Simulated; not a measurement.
# PtSe2 (Sudovikovite, P-3m1): energy less the reference against strain, fitted and tested on a withheld row

The database entry behind the starting cell has ideal inner coordinates that were not refined, so it need not match the best structure at ambient conditions.

System: PtSe2 (Sudovikovite, P-3m1), 2 Se and 1 Pt in the cell. From the study “PtSe2 (Sudovikovite, P-3m1) under uniaxial strain along c”.

Method: DFT PBE+D3(BJ), scalar-relativistic, plane waves, PAW; PAW set soft_1. Settings shared by all rows: cutoff 420 eV. Spin-orbit coupling is left out, which can matter for the heavy elements here. Only the zone centre was solved, so an instability at another wavevector cannot show here.

Stress is positive in compression; energies are extrapolated to zero smearing, and E0 is that at rest; the edges not held and the atoms are relaxed in each cell; all runs use 15×15×10 k points and Methfessel-Paxton smearing of 0.2 eV.

Results; the value marked ? is withheld:

| strain (%) | energy less the reference (meV/atom) |
| --- | --- |
| -4 | 5.383 |
| -3 | 2.917 |
| -2 | 1.244 |
| -1 | 0.296 |
| 0 | 0.000 |
| 1 | 0.277 |
| 2 | ? |
| 3 | 2.267 |
| 4 | 3.844 |

What energy less the reference should the row at strain = 2 % hold? Fit a suitable law to the other rows.

**Law.** Counted from rest, the energy starts with the square of the strain, and a cubic term holds the first anharmonic part. In symbols, E = c2 x² + c3 x³, x in %, with energy less the reference in meV/atom.

**Fit.** Least squares on 7 rows gives c2 = 0.28823 and c3 = -0.012021.

| strain (%) | computed | fit | computed − fit |
| --- | --- | --- | --- |
| -4 | 5.383 | 5.3810 | 0.0020 |
| -3 | 2.917 | 2.9186 | -0.0016 |
| -2 | 1.244 | 1.2491 | -0.0051 |
| -1 | 0.296 | 0.3003 | -0.0043 |
| 1 | 0.277 | 0.2762 | 0.0008 |
| 3 | 2.267 | 2.2695 | -0.0025 |
| 4 | 3.844 | 3.8423 | 0.0017 |

The cubic term is negative, so stretching costs less than compression of the same size.

**Prediction.** At strain = 2 % the law predicts 1.0568 meV/atom. The computed value is 1.058 meV/atom, 0.0012 above the prediction. The row lies between fitted rows, so this is an interpolation. The miss is smaller than the rms residual of the fit, 0.0029.

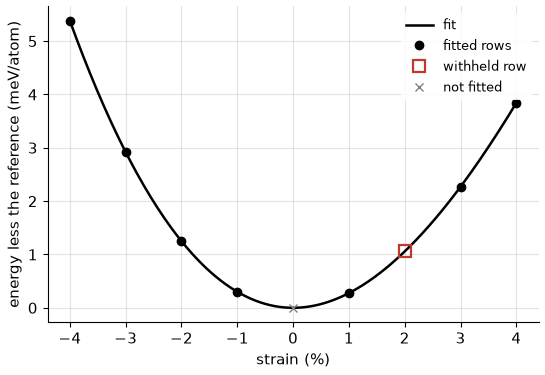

The rows, the fitted law and the withheld row.

Wall times in the study that this comes from, which may hold more runs than are used here (PBE+D3(BJ), PtSe2, 3 atoms, cutoff 420 eV), all on 4 threads of Intel Xeon at 2.50GHz (Skylake/Cascade Lake), shared host:

| run | k-mesh | runs | wall time |
| --- | --- | --- | --- |
| cell relaxation | 6×6×4 | 1 | 17 s |
| cell relaxation | 15×15×10 | 10 | 84 s to 3.2 min each |
| DFPT phonons | 15×15×10 | 9 | 4.8 to 6.5 min each |

[Hosts, paths, dates, database ids (printed as entryN), source tags and the programs' standing remarks are cut or masked in the printed files.]
